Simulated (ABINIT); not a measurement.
# The band structure of HfO₂

HfO₂ (space group P4₂/mnm, No. 136); a = 4.814 Å and c = 3.205 Å. The plot shows bands calculated in ABINIT with the LDA functional (a plane-wave cutoff of 980 eV). Dots are the computed points. Zero is the top of the valence band.

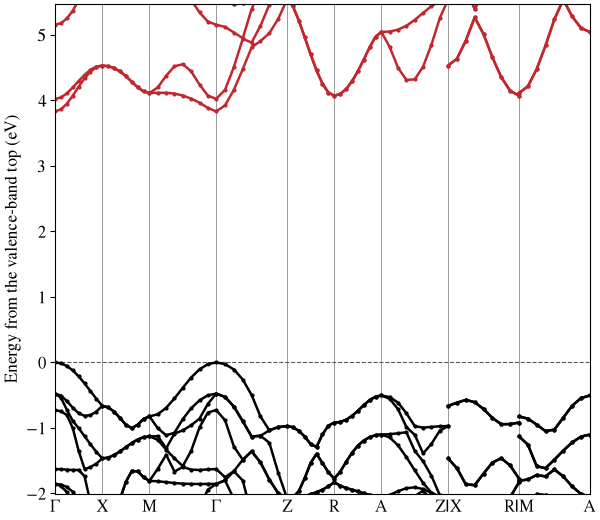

Both band edges lie at Γ on this path. The smallest gap on the path, 3.83 eV, is a vertical one to within 0.01 eV. LDA as a rule gives too small a gap, so the measured one is probably larger. The run leaves out spin–orbit coupling, which for Hf splits and shifts bands noticeably. This is not the usual form of HfO₂, which has the space group P2₁/c.

| point | highest filled (eV) | lowest empty (eV) | difference (eV) |
| --- | --- | --- | --- |
| Γ | 0.00 | 3.83 | 3.83 |
| X | −0.66 | 4.53 | 5.20 |
| M | −0.82 | 4.11 | 4.94 |
| Z | −0.97 | 5.54 | 6.51 |
| R | −0.92 | 4.07 | 4.99 |
| A | −0.50 | 5.05 | 5.55 |

Some of these levels lie outside the frame of the plot.

Wall times in the study that this comes from, which may hold more runs than are used here (ABINIT, LDA, HfO2, 6 atoms, cutoff 36 Ha), all on 4 MPI ranks of Arm Neoverse V2, shared host:

| run | k-mesh | wall time |
| --- | --- | --- |
| SCF | 4×4×6 | 37 s |
| bands | – | 50 s |

Each time is that of one step. Some steps read the files of earlier runs, which need not all be listed here.
